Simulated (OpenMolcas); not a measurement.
# Tc⁵⁺ among point charges: CASSCF and CASPT2 levels and susceptibility

Aim: the splitting of the states of Tc⁵⁺ in the field of 2 point charges, its lowest levels with spin-orbit coupling and its magnetic susceptibility.

The numbers are computed with OpenMolcas 26.06 (state-averaged CASSCF and CASPT2, spin-orbit coupling by RASSI with atomic mean-field integrals), except any that are marked as measured or tabulated.

## Step 1: The atom as given

- Species: Tc⁵⁺ (technetium, Z = 43, 38 electrons)
- Basis: ANO-RCC-VDZP [6s5p3d1f], 43 functions
- Scalar Hamiltonian: DKH2, point nucleus
- Inactive shells: 1s 2s 2p 3s 3p 3d 4s 4p
- Active space: 2 electrons in 5 orbitals (4d)
- Some configurations of this space: 4d²
- Orbitals: optimised for each spin and parity, averaged over all roots

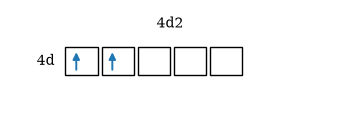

Occupation of the outer shells (arrows by Hund's rule).

The ion sits among 2 point charges of -1 e arranged as a linear pair (D∞h), 2.1 Å from the ion.

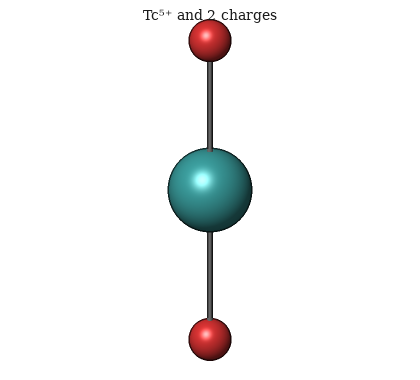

The ion and the point charges (red).

Each step is its own input file, run in one work folder so that later steps find the files of earlier ones. Labels, J, g values, rates, χT and fits are worked out afterwards by a script from the matrices that RASSI stores. The input lists half of the charges; inversion (Group=XYZ) makes the rest.

## Step 2: One- and two-electron integrals

Input file a.inp:

```
&GATEWAY
Coord
1

Tc 0.0 0.0 0.0
Basis=ANO-RCC-VDZP
Group=XYZ
NoMove
AngMom=0.0 0.0 0.0
AMFI
XField
1 Angstrom 0
0.000000 0.000000 2.100000 -1.000000
&SEWARD
```

The run is started by

```console
OMP_NUM_THREADS=1 MOLCAS_MEM=1689 MOLCAS_PROJECT=a pymolcas a.inp > a.log
```

The program printed:

```text
Basis set label: TC.ANO-RCC...6S5P3D1F.

      Electronic valence basis set:
      ------------------
      Associated Effective Charge  43.000000 au
      Associated Actual Charge     43.000000 au
      Nuclear Model: Point charge

      Shell  nPrim  nBasis  Cartesian Spherical Contaminant
         s      21       6        X
         p      18       5        X
         d      13       3                 X
         f       6       1                 X
                  Relativistic Douglas-Kroll-Hess integrals:
                    - DKH order of Hamiltonian: 2
                    - DKH order of Properties : 0
                  Atomic mean-field integrals
```

## Step 3: Reference wave functions, triplets of even parity, 10 roots

Input file a.inp:

```
&RASSCF
FileOrb=start.orb
Symmetry=1
Spin=3
nActEl=2 0 0
Inactive=9 9
Ras2=5 0
CIRoot=10 10 1
SDav=10
CIMx=300
Iter=120 100
PrWF=0.3
OrbListing=Nothing
MaxOrb=0
>>> COPY $Project.JobIph JOB001
```

The run is started by

```console
OMP_NUM_THREADS=1 MOLCAS_MEM=1689 MOLCAS_PROJECT=a pymolcas a.inp > a.log
```

start.orb holds the contracted functions of the basis, ordered by shell, or the orbitals of the step before.

The program printed, shortened:

```text
[...]
      Number of active orbitals                  5
[...]
      Spin quantum number                      1.0
[...]
      Active orbitals                            5   0
[...]
      Number of CSFs                            10
      Number of root(s) required                10
[...]
      Convergence after  7 iterations
[...]
      Natural orbitals and occupation numbers for root  1
      sym 1:   0.500000   0.500000  -0.000000   0.500000   0.500000
      Natural orbitals and occupation numbers for root  2
      sym 1:   0.500000   0.500000   0.000000   0.500000   0.500000
      Natural orbitals and occupation numbers for root  3
      sym 1:   0.607405   0.392595  -0.000000   0.392595   0.607405
::    RASSCF root number  1 Total energy:  -4279.60989112
::    RASSCF root number  2 Total energy:  -4279.60989112
::    RASSCF root number  3 Total energy:  -4279.60415967
[...]
::    RASSCF root number  7 Total energy:  -4279.59365016
::    RASSCF root number  8 Total energy:  -4279.55178707
::    RASSCF root number  9 Total energy:  -4279.51600545
::    RASSCF root number 10 Total energy:  -4279.51600545
```

## Step 4: CASSCF: singlets of even parity, 15 roots

Input file a.inp:

```
&RASSCF
FileOrb=start.orb
Symmetry=1
Spin=1
nActEl=2 0 0
Inactive=9 9
Ras2=5 0
CIRoot=15 15 1
SDav=15
CIMx=300
Iter=120 100
PrWF=0.3
OrbListing=Nothing
MaxOrb=0
>>> COPY $Project.JobIph JOB002
```

The program printed, shortened:

```text
[...]
      Number of active orbitals                  5
[...]
      Spin quantum number                      0.0
[...]
      Active orbitals                            5   0
[...]
      Number of CSFs                            15
      Number of root(s) required                15
[...]
      Convergence after  6 iterations
[...]
      Natural orbitals and occupation numbers for root  1
      sym 1:   0.168573   0.168573   0.150877   0.755988   0.755988
      Natural orbitals and occupation numbers for root  2
      sym 1:  -0.000000   0.486494   0.513506   0.513506   0.486494
      Natural orbitals and occupation numbers for root  3
      sym 1:  -0.000000   0.513506   0.486494   0.513506   0.486494
::    RASSCF root number  1 Total energy:  -4279.55840668
::    RASSCF root number  2 Total energy:  -4279.55134567
::    RASSCF root number  3 Total energy:  -4279.55134567
[...]
::    RASSCF root number 12 Total energy:  -4279.48543166
::    RASSCF root number 13 Total energy:  -4279.48543166
::    RASSCF root number 14 Total energy:  -4279.48030991
::    RASSCF root number 15 Total energy:  -4279.37679948
```

## Step 5: State interaction with spin-orbit coupling

Input file a.inp:

```
&RASSI
NrOfJobIphs=2 10 15
1 2 3 4 5 6 7 8 9 10
1 2 3 4 5 6 7 8 9 10 11 12 13 14 15
IphNames
JOB001
JOB002
EJob
SpinOrbit
DIPRint=1.0
SOCoupling=1000.0
Subsets=2
Property=9
'ANGMOM' 1 'ANGMOM' 2 'ANGMOM' 3 'MLTPL  1' 1 'MLTPL  1' 2 'MLTPL  1' 3
'AMFI' 1 'AMFI' 2 'AMFI' 3
SOProperty=3
'ANGMOM' 1 'ANGMOM' 2 'ANGMOM' 3
```

The program printed:

```text
SPIN-FREE ENERGIES:
  (Shifted by EMIN (a.u.) =      -4279.6098911185)

 SF State       Relative EMIN(au)   Rel lowest level(eV)    D:o, cm**(-1)      L_eff

     1             0.0000000000        0.0000000000              0.0000         3.0
     2             0.0000000000        0.0000000000              0.0000         3.0
     3             0.0057314490        0.1559606720           1257.9077         2.7
     4             0.0111615893        0.3037223177           2449.6857         2.9
     5             0.0111615893        0.3037223177           2449.6857         2.9
     6             0.0162409581        0.4419389844           3564.4783         3.0
     7             0.0162409581        0.4419389844           3564.4783         3.0
    11             0.0514844361        1.4009628776          11299.5276         2.1
     8             0.0581040486        1.5810917085          12752.3646         1.5
    12             0.0585454516        1.5931028966          12849.2414         2.1
    13             0.0585454516        1.5931028966          12849.2414         2.1
    14             0.0608019434        1.6545051668          13344.4841         4.0
    15             0.0608019434        1.6545051668          13344.4841         4.0
    16             0.0760049339        2.0681996119          16681.1548         2.0
    17             0.0760049339        2.0681996119          16681.1548         2.0
    18             0.0857855954        2.3343449718          18827.7619         4.0
    19             0.0857855954        2.3343449718          18827.7619         4.0
    10             0.0938856722        2.5547592896          20605.5233         1.2
     9             0.0938856722        2.5547592896          20605.5233         1.2
    20             0.1076090834        2.9281923315          23617.4639         4.0
    21             0.1076090834        2.9281923315          23617.4639         4.0
    22             0.1244594556        3.3867143178          27315.6931         3.9
    23             0.1244594556        3.3867143178          27315.6931         3.9
    24             0.1295812077        3.5260842941          28439.7878         3.9
    25             0.2330916352        6.3427465153          51157.7007         0.3
     Dipole printing threshold changed to   1.00000000E+00
Eigenvalues of complex Hamiltonian:
   -----------------------------------
  (Shifted by EMIN (a.u.) =      -4279.6098911185)

 SO State       Relative EMIN(au)   Rel lowest level(eV)    D:o, cm**(-1)     J-value

     1            -0.0093603799        0.0000000000              0.0000         1.2
     2            -0.0093603799        0.0000000000              0.0000         1.2
     3            -0.0029465632        0.1745288429           1407.6701         1.9
     4            -0.0009601345        0.2285823214           1843.6408         1.5
     5            -0.0009601345        0.2285823214           1843.6408         1.5
     6             0.0001504249        0.2588021845           2087.3804         1.9
     7             0.0001504249        0.2588021845           2087.3804         1.9
     8             0.0073137022        0.4537248894           3659.5380         1.6
     9             0.0073137022        0.4537248894           3659.5380         1.6
    10             0.0080719271        0.4743572389           3825.9492         2.7
    11             0.0080719271        0.4743572389           3825.9492         2.7
    12             0.0085809237        0.4882077426           3937.6610         2.9
    13             0.0095767119        0.5153045191           4156.2112         2.3
    14             0.0095767119        0.5153045191           4156.2112         2.3
    15             0.0152250831        0.6690045304           5395.8854         3.7
    16             0.0179992387        0.7444931484           6004.7422         3.6
    17             0.0179992387        0.7444931484           6004.7422         3.6
    18             0.0208175961        0.8211845611           6623.3002         3.4
    19             0.0208175961        0.8211845611           6623.3002         3.4
    20             0.0219810729        0.8528443787           6878.6538         2.7
    21             0.0219810729        0.8528443787           6878.6538         2.7
    22             0.0508006522        1.6370650822          13203.8203         2.2
    23             0.0536031872        1.7133259430          13818.9057         1.9
    24             0.0536031872        1.7133259430          13818.9057         1.9
    25             0.0591951212        1.8654902193          15046.1933         1.7
    26             0.0613077828        1.9229786698          15509.8690         1.6
    27             0.0613077828        1.9229786698          15509.8690         1.6
    28             0.0637036778        1.9881742942          16035.7071         1.7
    29             0.0637036778        1.9881742942          16035.7071         1.7
    30             0.0742932491        2.2763312086          18359.8494         1.1
    31             0.0742932491        2.2763312086          18359.8494         1.1
    32             0.0862011426        2.6003615001          20973.3299         2.9
    33             0.0862011426        2.6003615001          20973.3299         2.9
    34             0.0912708104        2.7383141868          22085.9934         1.2
    35             0.0914723885        2.7437994069          22130.2347         1.5
    36             0.0945067230        2.8263678560          22796.1941         1.6
    37             0.0945067230        2.8263678560          22796.1941         1.6
    38             0.0986527860        2.9391879771          23706.1498         1.4
    39             0.0986527860        2.9391879771          23706.1498         1.4
    40             0.1082982597        3.2016546866          25823.0865         3.4
    41             0.1082982597        3.2016546866          25823.0865         3.4
Weights of the five most important spin-orbit-free states for each spin-orbit state.

 SO State  Total energy (au)           Spin-free states, spin, and weights
 -------------------------------------------------------------------------------------------------------
    1        -0.009360       2 1.0  0.4753    1 1.0  0.4753    7 1.0  0.0334    6 1.0  0.0059   17 0.0  0.0042
    2        -0.009360       2 1.0  0.4753    1 1.0  0.4753    6 1.0  0.0334    7 1.0  0.0059   16 0.0  0.0042
    3        -0.002947       3 1.0  0.5812    4 1.0  0.1953    5 1.0  0.1953   11 0.0  0.0276    8 1.0  0.0003
    4        -0.000960       1 1.0  0.8692    2 1.0  0.0921    6 1.0  0.0192    7 1.0  0.0192   18 0.0  0.0003
    5        -0.000960       2 1.0  0.8692    1 1.0  0.0921    7 1.0  0.0192    6 1.0  0.0192   19 0.0  0.0003
    6         0.000150       3 1.0  0.4483    4 1.0  0.2300    5 1.0  0.1627    6 1.0  0.0730    7 1.0  0.0730
    7         0.000150       3 1.0  0.4483    5 1.0  0.2300    4 1.0  0.1627    7 1.0  0.0730    6 1.0  0.0730
    8         0.007314       2 1.0  0.4953    1 1.0  0.4953   15 0.0  0.0047   14 0.0  0.0047    6 1.0  0.0000
    9         0.007314       1 1.0  0.4953    2 1.0  0.4953   14 0.0  0.0047   15 0.0  0.0047    7 1.0  0.0000
   10         0.008072       3 1.0  0.4381    6 1.0  0.2395    7 1.0  0.2395    5 1.0  0.0692   13 0.0  0.0061
   11         0.008072       3 1.0  0.4381    7 1.0  0.2395    6 1.0  0.2395    4 1.0  0.0692   12 0.0  0.0061
   12         0.008581       4 1.0  0.5000    5 1.0  0.5000    9 1.0  0.0000   10 1.0  0.0000    3 1.0  0.0000
```

These steps: 5.1 s of run time, 1 thread of Arm Neoverse V1, shared host.

States without spin-orbit coupling:

```tsv
state	degeneracy	E (cm-1)	free-ion L (%)
3Phi	2	0	F (100)
3Sigma	1	1258	F (83)
3Pi	2	2450	F (94)
3Delta	2	3564	F (100)
1Sigma	1	11300	D (92)
3Sigma	1	12752	P (83)
1Pi	2	12849	D (95)
1Gamma	2	13344	G (100)
1Delta	2	16681	D (98)
1Phi	2	18828	G (100)
3Pi	2	20606	P (94)
1Delta	2	23617	G (98)
1Pi	2	27316	G (95)
1Sigma	1	28440	G (94)
1Sigma	1	51158	S (96)
```

With spin-orbit coupling:

```
E (cm-1)  Degeneracy  2S+1               g
     0.0           2     3  0.00 0.00 2.10
    1408           1     3                
    1844           2     3  0.00 0.00 6.08
    2087           2     3  0.00 0.00 2.61
    3660           2     3  0.00 0.00 9.99
    3826           2     3  0.00 0.00 1.92
    3938           1     3                
    4156           2     3  0.00 0.00 5.23
    5396           1     3                
    6005           2     3  0.00 0.00 1.49
    6623           2     3  0.00 0.00 4.68
    6879           2     3  0.00 0.00 7.92
   13204           1     1                
   13819           2     3  0.00 0.00 3.15
   15046           1     3                
   15510           2     1  0.00 0.00 8.02
   16036           2     1  0.00 0.00 2.82
   18360           2     1  0.00 0.00 4.19
   20973           2     1  0.00 0.00 6.01
   22086           1     3                
   22130           1     3                
   22796           2     3  0.00 0.00 2.02
   23706           2     3  0.00 0.00 5.72
   25823           2     1  0.00 0.00 4.08
```

Principal g values are given for doublets only; a zero marks a field direction without first-order Zeeman splitting.

Powder χT (cm³ K/mol): 0.14 at 2 K, 0.14 at 5 K, 0.14 at 10 K, 0.14 at 20 K, 0.16 at 50 K, 0.17 at 100 K, 0.19 at 150 K, 0.21 at 200 K, 0.23 at 250 K, 0.24 at 300 K.

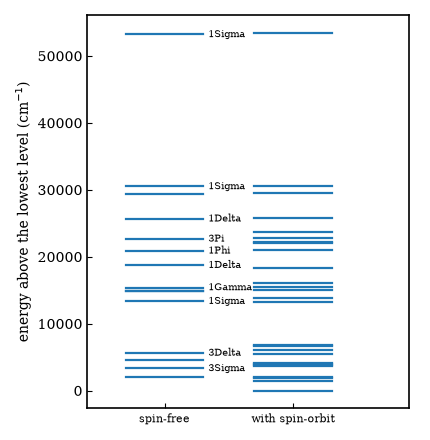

The states in the field without (left) and with (right) spin-orbit coupling.

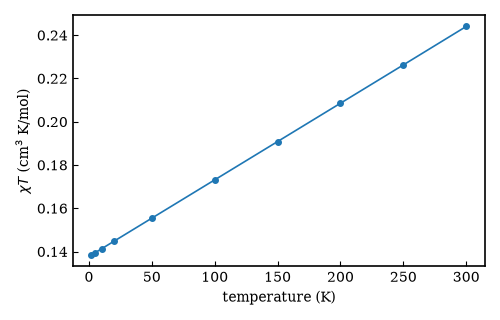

χT against temperature.

## Step 6: CASPT2: IPEA 0.25, imaginary shift 0.1 (closed shells correlated: 4s 4p)

Input file a.inp:

```
>>> COPY JOB001 $Project.JobIph
&CASPT2
Multistate=10 1 2 3 4 5 6 7 8 9 10
NoMult
Frozen=8 6
IPEA=0.25
Imaginary=0.1
MaxIter=60
WThr=0.0 0.3 0.05
PrWF=0.5
NoMix
>>> COPY JOB002 $Project.JobIph
&CASPT2
Multistate=15 1 2 3 4 5 6 7 8 9 10 11 12 13 14 15
NoMult
Frozen=8 6
IPEA=0.25
Imaginary=0.1
MaxIter=60
WThr=0.0 0.3 0.05
PrWF=0.5
NoMix
```

The program printed, shortened:

```text
[...]
      Active orbitals                            5   0
[...]
      E2 (Variational):          -0.1692869233
      Total energy:           -4279.7791780418
[...]
::    CASPT2 Root  1     Total energy:  -4279.77917804
::    CASPT2 Root  2     Total energy:  -4279.77917804
[...]
::    CASPT2 Root 12     Total energy:  -4279.66032898
::    CASPT2 Root 13     Total energy:  -4279.66032896
::    CASPT2 Root 14     Total energy:  -4279.65583948
::    CASPT2 Root 15     Total energy:  -4279.57156370
```

Time for this run: 1.9 s (1 thread of Arm Neoverse V1, shared host).

SS-CASPT2: lowest energy less the reference's lowest, -0.1693 hartree; reference weights 0.959 to 0.967.

States without spin-orbit coupling:

```tsv
state	degeneracy	E (cm-1)	free-ion L (%)
3Phi	2	0	F (100)
3Sigma	1	954	F (83)
3Pi	2	2236	F (94)
3Delta	2	4097	F (100)
1Sigma	1	9346	D (92)
1Pi	2	10797	D (95)
3Sigma	1	11107	P (83)
1Gamma	2	12320	G (100)
1Delta	2	14647	D (98)
1Phi	2	17184	G (100)
3Pi	2	18797	P (94)
1Delta	2	22050	G (98)
1Pi	2	26084	G (95)
1Sigma	1	27070	G (94)
1Sigma	1	45566	S (96)
```

With spin-orbit coupling:

| E (cm-1) | Degeneracy | 2S+1 | g |
| --- | --- | --- | --- |
| 0 | 2 | 3 | 0.00 0.00 2.09 |
| 1080 | 1 | 3 |  |
| 1860 | 2 | 3 | 0.00 0.00 6.06 |
| 1890 | 2 | 3 | 0.00 0.00 2.87 |
| 3650 | 2 | 3 | 0.00 0.00 9.98 |
| 3720 | 1 | 3 |  |
| 3860 | 2 | 3 | 0.00 0.00 2.08 |
| 4150 | 2 | 3 | 0.00 0.00 5.48 |
| 5130 | 1 | 3 |  |
| 6110 | 2 | 3 | 0.00 0.00 1.08 |
| 6900 | 2 | 3 | 0.00 0.00 4.45 |
| 7380 | 2 | 3 | 0.00 0.00 7.93 |
| 11360 | 1 | 1 |  |
| 12040 | 2 | 3 | 0.00 0.00 2.98 |
| 13340 | 1 | 3 |  |
| 14190 | 2 | 3 | 0.00 0.00 2.97 |
| 14490 | 2 | 1 | 0.00 0.00 8.02 |
| 16380 | 2 | 1 | 0.00 0.00 4.18 |
| 19340 | 2 | 1 | 0.00 0.00 6.01 |
| 20280 | 1 | 3 |  |
| 20300 | 1 | 3 |  |
| 20990 | 2 | 3 | 0.00 0.00 2.02 |
| 21880 | 2 | 3 | 0.00 0.00 5.75 |
| 24250 | 2 | 1 | 0.00 0.00 4.07 |

Powder χT (cm³ K/mol): 0.14 at 2 K, 0.14 at 5 K, 0.14 at 10 K, 0.14 at 20 K, 0.15 at 50 K, 0.17 at 100 K, 0.19 at 150 K, 0.21 at 200 K, 0.23 at 250 K, 0.24 at 300 K.

## Step 7: The methods side by side

A. CASSCF
B. SS-CASPT2, IPEA 0.25, imaginary shift 0.1 (closed shells correlated: 4s 4p)

```tsv
method	ground state	first state of that spin (cm-1)	first gap with spin-orbit (cm-1)	χT at 300 K
A	3Phi	3Sigma 1258	1407.7	0.24
B	3Phi	3Sigma 954.1	1083.0	0.24
```

## Step 8: Results

| quantity | value |
| --- | --- |
| method | SS-CASPT2, IPEA 0.25, imaginary shift 0.1 (closed shells correlated: 4s 4p) |
| spin-free ground state | 3Phi, 2-fold in its orbital part |
| first state of the same spin within the active space | 3Sigma at 954 cm⁻¹ |
| lowest level | 2-fold, g = 0.00, 0.00, 2.09 |
| next level | 1083.0 cm⁻¹ |
| χT at 300 K | 0.24 cm³ K/mol |
| effective moment at 300 K | 1.39 μB |

Cost by method:

```tsv
method	time of its own steps	time with the reference
A. CASSCF	5.1 s	5.1 s
B. SS-CASPT2, IPEA 0.25, imaginary shift 0.1, +4s 4p	1.9 s	7 s
```

Times are of one thread on a shared host.

What this shows: The spin-free ground state (3Phi) comes to 100 % from free-ion F terms and keeps the highest spin of the shell. χT at 300 K is 0.24, against 1.00 cm³ K/mol for the spin alone, so spin-orbit coupling lowers it. CASPT2 does not keep the components of a term degenerate, and the means are used. The field of point charges can differ much from that of real complexes. Point charges carry no covalency, so the field is a model and not that of real ligands.
